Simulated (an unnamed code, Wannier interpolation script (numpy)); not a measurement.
# LiHg: Hall response under strain

How sensitive is the Hall response of LiHg to the lattice?

Calculated with the unnamed code; PBE, plane waves, spinors with spin–orbit coupling; Wannier interpolation.

The database entry behind the starting cell differs from later determinations by our own check (0.1 to 0.3 % short, probably kX units), so it need not match the best structure at ambient conditions.

## Step 1: Set-up

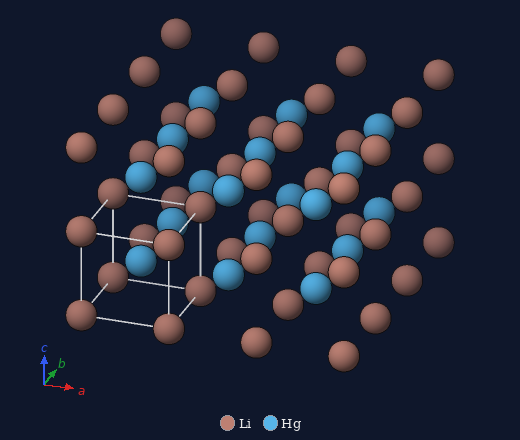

The starting structure, seen from a free direction (lithium pink, mercury blue). 3×3×2 cells are drawn. Some periodic images of atoms are drawn too.

The cell is taken from the Crystallography Open Database. 

## Step 2: SCF on spinors, the unnamed code

A spin Hall current needs spin–orbit coupling here, so the states are spinors from the start. The run fixes the density and the energy scale for the windows of the Wannier step. A path through the zone is solved too, as a test for the model.

Contents of input.yaml:

```yaml
crystal:
  lattice:
    - [3.287, 0.0, 0.0]
    - [0.0, 3.287, 0.0]
    - [0.0, 0.0, 3.287]
  atoms:
    - { symbol: Li, position: [0.0, 0.0, 0.0] }
    - { symbol: Hg, position: [0.5, 0.5, 0.5] }
kpoints:
  mp_grid: { grid: [6, 6, 6] }
  band_path:
    path:
      - [0.0, 0.0, 0.0]
      - [0.0, 0.5, 0.0]
      - [0.5, 0.5, 0.0]
      - [0.0, 0.0, 0.0]
      - [0.5, 0.5, 0.5]
      - [0.0, 0.5, 0.0]
    npoints: 15
scf:
  occupations: { method: fermi_dirac, width: 0.05 }
  n_extra_bands: 15
  max_iter: 120
hamiltonian:
  xc: pbe
magnetization:
  noncollinear: true
  spin_orbit: true
output:
  write_bands: true
  eigenvalues: true
checkpoint:
  write: ck
```

On the command line:

```
> dft run input.yaml --threads 4 --pin off --max-ram 9216MiB --backend cpu --events-out ev --progress --plain --runs-dir out
```

Numbers of over 12 decimals in the logs are rounded to 6 here.

Output:

```text
scf.n_extra_bands = 15 over 23 filled bands (N_el = 23.0): the run solves 38 bands
Engine: dft, x86_64-unknown-linux-gnu
Pseudopotentials: kind: paw_fr
Pseudopotential: Li, paw_fr, valence charge 3, recommended cutoff 420 eV (normal), Li.paw#standard-fr
Pseudopotential: Hg, paw_fr, valence charge 20, recommended cutoff 420 eV (normal), Hg.paw#standard-fr
Functional definition: PBE
[...]
k-point 0: bands = [... 19 lower, 4.6917, 5.3007, 5.3007, 15.5785, 15.5785, 16.7201, 16.7201, 16.7201, ... 11 higher]
  k-point 1: bands = [... 19 lower, 4.6882, 5.2237, 5.2237, 14.0842, 14.0842, 16.6024, 16.6024, 17.3040, ... 11 higher]
  k-point 2: bands = [... 19 lower, 5.1171, 5.3439, 5.3439, 10.9096, 10.9096, 18.0750, 18.0750, 18.9091, ... 11 higher]
  k-point 19: bands = [... 19 lower, 5.3372, 12.3919, 12.3919, 12.5193, 12.5193, 14.1736, 14.1736, 14.1736, ... 11 higher]
[key lines of the parts left out:]
SCF converged after 7 iterations
Magnetization: |M| = 0.0000 μB,  M = (+0.0000, +0.0000, +0.0000) μB
Free energy (F): -14059.532086 eV
Fermi energy:    11.306092 eV
```

Run time: 2.8 s. Hardware: 4 threads of Intel Xeon Platinum 8488C (Sapphire Rapids), shared host; peak memory 0.47 GiB; 9.7 s of CPU time.

Numbers from this step:

| Property | Result |
| --- | --- |
| Fermi energy | 11.31 eV |

The run, held to time reversal, converged; its Fermi energy lies at 11.31 eV on this program's zero.

## Step 3: The Wannier set

The dense sums are done on a tight-binding model made from this coarse mesh. The frozen window covers the Fermi energy, where the model has to be best; the outer window reaches high to give the trial orbitals states to project on.

Trial orbitals: Li 2s, Li 2p, Hg 6s, Hg 6p and Hg 5d (26 spinor functions). The windows are counted from the Fermi energy of the run before: outer to 36.5 eV above it, frozen to 3.0 eV.

input.yaml, the sections that differ from step 2:

```yaml
kpoints:
  mp_grid: { grid: [6, 6, 6] }
checkpoint:
  read: ck
output:
  wannier:
    kmesh: [4, 4, 4]
    projections:
      - { species: Li, l: s, shell: 2 }
      - { species: Li, l: p, shell: 2 }
      - { species: Hg, l: s, shell: 6 }
      - { species: Hg, l: p, shell: 6 }
      - { species: Hg, l: d, shell: 5 }
    seedname: w
    disentanglement: { window: [2.61, 47.86], frozen_window: [2.61, 14.31] }
# crystal, scf, hamiltonian, magnetization: as in step 2
```

Output:

```text
Li: the file doesn't list 2p, so it is added from the neutral free atom; the dataset's partial waves leave at most 2.1e-5 of an orbital's norm unspanned inside its sphere
Hg: the file doesn't list 6p, so it is added from the neutral free atom; the dataset's partial waves leave at most 1.8e-3 of an orbital's norm unspanned inside its sphere
[...]
Crystal: 2 atoms, lattice volume = 35.514 Å³
[...]
k-point 0: bands = [... 19 lower, 4.6916, 5.3006, 5.3006, 15.5785, 15.5785, 16.7201, 16.7201, 16.7201, ... 11 higher]
  k-point 1: bands = [... 19 lower, 4.6881, 5.2237, 5.2237, 14.0842, 14.0842, 16.6024, 16.6024, 17.3040, ... 11 higher]
  k-point 2: bands = [... 19 lower, 5.1170, 5.3439, 5.3439, 10.9096, 10.9096, 18.0749, 18.0749, 18.9091, ... 11 higher]
  k-point 19: bands = [... 19 lower, 5.3371, 12.3919, 12.3919, 12.5193, 12.5193, 14.1736, 14.1736, 14.1736, ... 11 higher]
[key lines of the parts left out:]
SCF converged after 2 iterations
Magnetization: |M| = 0.0000 μB,  M = (+0.0000, +0.0000, +0.0000) μB
Free energy (F): -14059.532086 eV
Fermi energy:    11.306085 eV
```

Run time: 5.8 s. Hardware: 4 threads; peak memory 0.55 GiB; 17 s of CPU time.

The run warns that some states missed the solver's threshold; the test on the path below shows whether that reached the model.

The run wrote the overlaps, projections and energies for the next step.

## Step 4: Berry-phase sums

The spin Berry curvature peaks sharply where spin–orbit coupling splits states near the Fermi energy, so the sum is repeated on finer meshes, and a temperature smooths the occupation step.

A script picks the subspace from the projections, lowers the spread by a short descent, and takes spin and orbital operators from the orthonormalised projections. Pairs of states closer than 0.02 eV are damped in the spin and orbital sums (the key broadening serves the optics alone). Meshes are rounded to multiples of the Wannier mesh, and the results are averaged over the point group, which imposes its zeros and equalities. The tops of the windows are set anew from the energies on the Wannier mesh. The key l_leaves_out drops the listed p shells from the orbital operator. 

Contents of berry.in:

```
seed = w
model = projections
fermi_energy = 11.30609
temperature = 100
threads = 4
electrons = 13
meshes = 28 28 28  64 64 64  96 96 96
reduce_mesh = true
outer_window = 2.61 46.13
frozen_window = 2.61 14.31
subspace_iterations = 15
spread_steps = 150
start = atomic
l_leaves_out = 2 4  # p shells of the metals
broadening = 0.1
bands_file = bands.tsv
path = 0 0 0  0 0.5 0  0.5 0.5 0  0 0 0  0.5 0.5 0.5  0 0.5 0
check_window = 1.5
```

On the command line:

```
> python berry.py berry.in
```

Output:

```text
Wannier interpolation of Berry-phase quantities

 bands 78, functions 26, k-points 64 (4 4 4), neighbours 6
 states in the outer window: 54 to 64; frozen: 12 to 18
 subspace: Omega_I = 20.2479 A^2 after 15 iterations; least singular value of the projections 8.70e-02; spread descent 29 steps; share on the trial orbitals 0.9837
 total spread 32.8787 A^2
   n      centre (A)                     spread (A^2)
   1    0.0000    0.0000    0.0000     1.5874
   2    0.0000    0.0000    0.0000     1.5874
   3    0.0000    0.0000    0.0000     1.3409
   4    0.0000    0.0000    0.0000     1.3409
   5    0.0000    0.0000    0.0000     1.3410
   6    0.0000    0.0000    0.0000     1.3410
[...]
sums are averaged over 96 operations of the point group (48 with time reversal)
 Fermi level of the model for 13 electrons at 100 K: 11.0584 eV (-248 meV from the typed one)

 bands on the path within 1.5 eV of the Fermi level: miss against the run's own, r.m.s. 110.4 meV, largest 276 meV (168 levels)
 model ready after 6 s

 anomalous Hall conductivity at the Fermi level (S/cm)
   mesh            T = 0: yz          zx          xy    |  T: yz          zx          xy       seconds   points summed
   28   28   28          0.0         0.0         0.0  |         0.0         0.0         0.0       8.0     21952
   64   64   64          0.0         0.0         0.0  |         0.0         0.0         0.0       4.0     10560
   96   96   96          0.0         0.0         0.0  |         0.0         0.0         0.0      11.0     29120
 mesh 28 28 28: spin Hall z:xy x:yz y:zx     330.9     330.9     330.9; orbital    -164.3    -164.3    -164.3; Nernst   0.000   0.000   0.000
 mesh 64 64 64: spin Hall z:xy x:yz y:zx     332.0     332.0     332.0; orbital    -164.0    -164.0    -164.0; Nernst   0.000   0.000   0.000
 mesh 96 96 96: spin Hall z:xy x:yz y:zx     332.9     332.9     332.9; orbital    -164.0    -164.0    -164.0; Nernst   0.000   0.000   0.000
 largest part removed by the averaging on the shifted mesh 28 28 28 (noise of model and mesh): ahc 0, shc 5, ohc 1

 at the Fermi level, T = 100 K: states below 13.000, density of states 0.640 /eV a cell
[...]
plasma energies xx yy zz (eV):    7.811    7.811    7.811
[...]
spin Hall conductivity ((hbar/e) S/cm); rows current, columns field
   x         0.0        0.0        0.0
             0.0        0.0      332.9
             0.0     -332.9        0.0
   y         0.0        0.0     -332.9
             0.0        0.0        0.0
           332.9        0.0        0.0
   z         0.0      332.9        0.0
          -332.9        0.0        0.0
             0.0        0.0        0.0
 orbital (atom-centred) Hall conductivity ((hbar/e) S/cm); rows current, columns field
   x         0.0        0.0        0.0
             0.0        0.0     -164.0
             0.0      164.0        0.0
   y         0.0        0.0      164.0
             0.0        0.0        0.0
          -164.0        0.0        0.0
   z         0.0     -164.0        0.0
           164.0        0.0        0.0
             0.0        0.0        0.0
[...]
done after 29 s
```

Elapsed: 29 s, on 4 threads; peak memory 0.23 GiB; 1.7 min of CPU time.

The model misses the run's bands near the Fermi energy by more than 50 meV r.m.s. or 400 meV, so its sums are not taken as properties.

This step gave:

- least singular value of the projections: 0.08698
- miss along the path near the Fermi energy, r.m.s.: 0.1104 eV
- miss along the path near the Fermi energy, largest: 0.2759 eV

## Step 5: SCF on spinors, the unnamed code

The cell is changed (volume strain +0.030, counted from the unstrained cell), and the chain is run anew.

The cell differs from the one that the last finished run ended in (a 3.287 → 3.320 Å, b 3.287 → 3.320 Å, c 3.287 → 3.320 Å).

input.yaml, the sections that differ from step 3:

```yaml
crystal:
  lattice:
    - [3.31954667, 0.0, 0.0]
    - [0.0, 3.31954667, 0.0]
    - [0.0, 0.0, 3.31954667]
  atoms:
    - { symbol: Li, position: [0.0, 0.0, 0.0] }
    - { symbol: Hg, position: [0.5, 0.5, 0.5] }
kpoints:
  mp_grid: { grid: [6, 6, 6] }
  band_path:
    path:
      - [0.0, 0.0, 0.0]
      - [0.0, 0.5, 0.0]
      - [0.5, 0.5, 0.0]
      - [0.0, 0.0, 0.0]
      - [0.5, 0.5, 0.5]
      - [0.0, 0.5, 0.0]
    npoints: 15
output:
  write_bands: true
  eigenvalues: true
checkpoint:
  write: ck
# scf, hamiltonian, magnetization: as in step 3
```

On the command line:

```
> dft run input.yaml --threads 4 --pin off --max-ram 9216MiB --backend cpu --events-out ev --progress --plain --runs-dir out
```

Output:

```text
[...]
Crystal: 2 atoms, lattice volume = 36.579 Å³
Basis set: ecut = 420 eV, 739 PW (Γ)
Bands: 38, of which v1, the nominal top of the filled ones, is band 23 counted from 1 (22 counted from 0)
Symmetry: 48 space group operations + 48 with time reversal
[...]
k-points: 20 of 216
Projection manifold: j_resolved (fully-relativistic pseudo-atomic orbitals)
[...]
k-point 0: bands = [... 19 lower, 4.3172, 4.9005, 4.9005, 15.0928, 15.0928, 16.2185, 16.2185, 16.2185, ... 11 higher]
  k-point 1: bands = [... 19 lower, 4.3211, 4.8282, 4.8282, 13.6037, 13.6037, 16.0919, 16.0919, 16.7848, ... 11 higher]
  k-point 2: bands = [... 19 lower, 4.7265, 4.9812, 4.9812, 10.4800, 10.4800, 17.5207, 17.5207, 18.3463, ... 11 higher]
  k-point 19: bands = [... 19 lower, 4.9281, 11.7725, 11.7725, 12.0981, 12.0981, 13.7112, 13.7112, 13.7112, ... 11 higher]
[key lines of the parts left out:]
SCF converged after 7 iterations
Magnetization: |M| = 0.0000 μB,  M = (+0.0000, +0.0000, +0.0000) μB
Free energy (F): -14059.538229 eV
Fermi energy:    10.884066 eV
```

Run time: 2.6 s. Hardware: 4 threads; peak memory 0.46 GiB; 9.2 s of CPU time.

Read from the output:

| Item | Value |
| --- | --- |
| Fermi energy | 10.88 eV |

The run, held to time reversal, converged; its Fermi energy lies at 10.88 eV on this program's zero.

## Step 6: Overlaps and projections

The Wannier step is made anew for this run.

Trial orbitals: Li 2s, Li 2p, Hg 6s, Hg 6p and Hg 5d (26 spinor functions). The windows are counted from the Fermi energy of the run before: outer to 35.8 eV above it, frozen to 3.0 eV.

input.yaml, the sections that differ from step 5:

```yaml
kpoints:
  mp_grid: { grid: [6, 6, 6] }
checkpoint:
  read: ck
output:
  wannier:
    kmesh: [4, 4, 4]
    projections:
      - { species: Li, l: s, shell: 2 }
      - { species: Li, l: p, shell: 2 }
      - { species: Hg, l: s, shell: 6 }
      - { species: Hg, l: p, shell: 6 }
      - { species: Hg, l: d, shell: 5 }
    seedname: w
    disentanglement: { window: [2.27, 46.72], frozen_window: [2.27, 13.88] }
# crystal, scf, hamiltonian, magnetization: as in step 5
```

Output:

```text
[...]
Crystal: 2 atoms, lattice volume = 36.579 Å³
Basis set: ecut = 420 eV, 739 PW (Γ)
Bands: 38, of which v1, the nominal top of the filled ones, is band 23 counted from 1 (22 counted from 0)
Symmetry: 48 space group operations + 48 with time reversal
[...]
k-points: 20 of 216
Projection manifold: j_resolved (fully-relativistic pseudo-atomic orbitals)
[...]
k-point 0: bands = [... 19 lower, 4.3172, 4.9004, 4.9004, 15.0928, 15.0928, 16.2185, 16.2185, 16.2185, ... 11 higher]
  k-point 1: bands = [... 19 lower, 4.3210, 4.8282, 4.8282, 13.6037, 13.6037, 16.0919, 16.0919, 16.7848, ... 11 higher]
  k-point 2: bands = [... 19 lower, 4.7264, 4.9812, 4.9812, 10.4800, 10.4800, 17.5207, 17.5207, 18.3463, ... 11 higher]
  k-point 19: bands = [... 19 lower, 4.9281, 11.7725, 11.7725, 12.0981, 12.0981, 13.7112, 13.7112, 13.7112, ... 11 higher]
[key lines of the parts left out:]
SCF converged after 2 iterations
Magnetization: |M| = 0.0000 μB,  M = (+0.0000, +0.0000, +0.0000) μB
Free energy (F): -14059.538229 eV
Fermi energy:    10.884062 eV
```

The job ended after 5.5 s (4 threads; peak memory 0.57 GiB).

The run warns that some states missed the solver's threshold; the test on the path below shows whether that reached the model.

The run wrote the overlaps, projections and energies for the next step.

## Step 7: Sums over the zone

The script again builds its own model from the overlaps and sums it.

Edit berry.in of step 4 so:

```diff
@@ -2,3 +2,3 @@
 model = projections
-fermi_energy = 11.30609
+fermi_energy = 10.88407
 temperature = 100
@@ -8,4 +8,4 @@
 reduce_mesh = true
-outer_window = 2.61 46.13
-frozen_window = 2.61 14.31
+outer_window = 2.27 44.89
+frozen_window = 2.27 13.88
 subspace_iterations = 15
```

On the command line:

```
> python berry.py berry.in
```

Output:

```text
Wannier interpolation of Berry-phase quantities

 bands 78, functions 26, k-points 64 (4 4 4), neighbours 6
 states in the outer window: 54 to 64; frozen: 12 to 18
 subspace: Omega_I = 20.4883 A^2 after 15 iterations; least singular value of the projections 9.05e-02; spread descent 43 steps; share on the trial orbitals 0.9835
 total spread 33.2788 A^2
   n      centre (A)                     spread (A^2)
   1    0.0000    0.0000    0.0000     1.6090
   2    0.0000    0.0000    0.0000     1.6090
   3    0.0000    0.0000    0.0000     1.3641
   4    0.0000    0.0000    0.0000     1.3641
   5    0.0000    0.0000    0.0000     1.3641
   6    0.0000    0.0000    0.0000     1.3641
[...]
sums are averaged over 96 operations of the point group (48 with time reversal)
 Fermi level of the model for 13 electrons at 100 K: 10.6430 eV (-241 meV from the typed one)

 bands on the path within 1.5 eV of the Fermi level: miss against the run's own, r.m.s. 105.8 meV, largest 263 meV (168 levels)
 model ready after 6 s

 anomalous Hall conductivity at the Fermi level (S/cm)
   mesh            T = 0: yz          zx          xy    |  T: yz          zx          xy       seconds   points summed
   28   28   28          0.0         0.0         0.0  |         0.0         0.0         0.0       7.2     21952
   64   64   64          0.0         0.0         0.0  |         0.0         0.0         0.0       3.6     10560
   96   96   96          0.0         0.0         0.0  |         0.0         0.0         0.0       9.6     29120
 mesh 28 28 28: spin Hall z:xy x:yz y:zx     327.7     327.7     327.7; orbital    -172.2    -172.2    -172.2; Nernst   0.000   0.000   0.000
 mesh 64 64 64: spin Hall z:xy x:yz y:zx     328.5     328.5     328.5; orbital    -171.9    -171.9    -171.9; Nernst   0.000   0.000   0.000
 mesh 96 96 96: spin Hall z:xy x:yz y:zx     328.5     328.5     328.5; orbital    -171.9    -171.9    -171.9; Nernst   0.000   0.000   0.000
 largest part removed by the averaging on the shifted mesh 28 28 28 (noise of model and mesh): ahc 0, shc 7, ohc 1

 at the Fermi level, T = 100 K: states below 13.000, density of states 0.648 /eV a cell
[...]
plasma energies xx yy zz (eV):    7.586    7.586    7.586
[...]
spin Hall conductivity ((hbar/e) S/cm); rows current, columns field
   x         0.0        0.0        0.0
             0.0        0.0      328.5
             0.0     -328.5        0.0
   y         0.0        0.0     -328.5
             0.0        0.0        0.0
           328.5        0.0        0.0
   z         0.0      328.5        0.0
          -328.5        0.0        0.0
             0.0        0.0        0.0
 orbital (atom-centred) Hall conductivity ((hbar/e) S/cm); rows current, columns field
   x         0.0        0.0        0.0
             0.0        0.0     -171.9
             0.0      171.9        0.0
   y         0.0        0.0      171.9
             0.0        0.0        0.0
          -171.9        0.0        0.0
   z         0.0     -171.9        0.0
           171.9        0.0        0.0
             0.0        0.0        0.0
[...]
done after 26 s
```

Run time: 26 s. Hardware: 4 threads; peak memory 0.23 GiB; 93 s of CPU time.

The model misses the run's bands near the Fermi energy by more than 50 meV r.m.s. or 400 meV, so its sums are not taken as properties.

Read from the output:

| Quantity | Value |
| --- | --- |
| least singular value of the projections | 0.09048 |
| miss along the path near the Fermi energy, r.m.s. | 0.1058 eV |
| miss along the path near the Fermi energy, largest | 0.2627 eV |

## Step 8: The state with spin–orbit coupling, the unnamed code

The cell is changed (volume strain -0.060, counted from the unstrained cell), and the chain is run anew.

The cell differs from the one that the last finished run ended in (a 3.320 → 3.220 Å, b 3.320 → 3.220 Å, c 3.320 → 3.220 Å).

input.yaml, the sections that differ from step 6:

```yaml
crystal:
  lattice:
    - [3.21989954, 0.0, 0.0]
    - [0.0, 3.21989954, 0.0]
    - [0.0, 0.0, 3.21989954]
  atoms:
    - { symbol: Li, position: [0.0, 0.0, 0.0] }
    - { symbol: Hg, position: [0.5, 0.5, 0.5] }
kpoints:
  mp_grid: { grid: [7, 7, 7] }
  band_path:
    path:
      - [0.0, 0.0, 0.0]
      - [0.0, 0.5, 0.0]
      - [0.5, 0.5, 0.0]
      - [0.0, 0.0, 0.0]
      - [0.5, 0.5, 0.5]
      - [0.0, 0.5, 0.0]
    npoints: 15
output:
  write_bands: true
  eigenvalues: true
checkpoint:
  write: ck
# scf, hamiltonian, magnetization: as in step 6
```

On the command line:

```
> dft run input.yaml --threads 4 --pin off --max-ram 9216MiB --backend cpu --events-out ev --progress --plain --runs-dir out
```

Output:

```text
[...]
Crystal: 2 atoms, lattice volume = 33.383 Å³
Basis set: ecut = 420 eV, 619 PW (Γ)
Bands: 38, of which v1, the nominal top of the filled ones, is band 23 counted from 1 (22 counted from 0)
Symmetry: 48 space group operations + 48 with time reversal
[...]
k-points: 20 of 343
Projection manifold: j_resolved (fully-relativistic pseudo-atomic orbitals)
[...]
k-point 0: bands = [... 19 lower, 5.4993, 6.1622, 6.1622, 16.6369, 16.6369, 17.8137, 17.8137, 17.8137, ... 11 higher]
  k-point 1: bands = [... 19 lower, 5.4845, 6.0944, 6.0944, 15.5614, 15.5614, 17.5926, 17.5926, 18.2744, ... 11 higher]
  k-point 2: bands = [... 19 lower, 5.7589, 5.9823, 5.9823, 12.7861, 12.7861, 18.7400, 18.7400, 19.5586, ... 11 higher]
  k-point 19: bands = [... 19 lower, 6.1352, 11.6423, 11.6423, 13.9303, 13.9303, 14.9853, 14.9853, 15.6039, ... 11 higher]
[key lines of the parts left out:]
SCF converged after 7 iterations
Magnetization: |M| = 0.0000 μB,  M = (+0.0000, +0.0000, +0.0000) μB
Free energy (F): -14059.578883 eV
Fermi energy:    12.264210 eV
```

It took 2.7 s on 4 threads; peak memory 0.46 GiB; 9.4 s of CPU time.

Numbers from this step:

- Fermi energy: 12.26 eV

The run, held to time reversal, converged; its Fermi energy lies at 12.26 eV on this program's zero.

[end of part 1 of 2]

[Logs and program files are shortened in this print: banners, set-up blocks, solver, clock and traceback lines can be left out without a mark of their own.]

[Logs are printed without paths, hosts, clocks, repeated set-up lines and the standing remarks that a program may print on its own settings, such as how far it seeks lower states.]

[Hosts, paths, dates, database ids (printed as entryN), source tags and the programs' standing remarks are cut or masked in the printed files.]

[Where a cell is said to come from a database of computed structures, the database is the Materials Project.]

[Lattice constants of own cells that a recipe calls measured were typed without a cited source.]
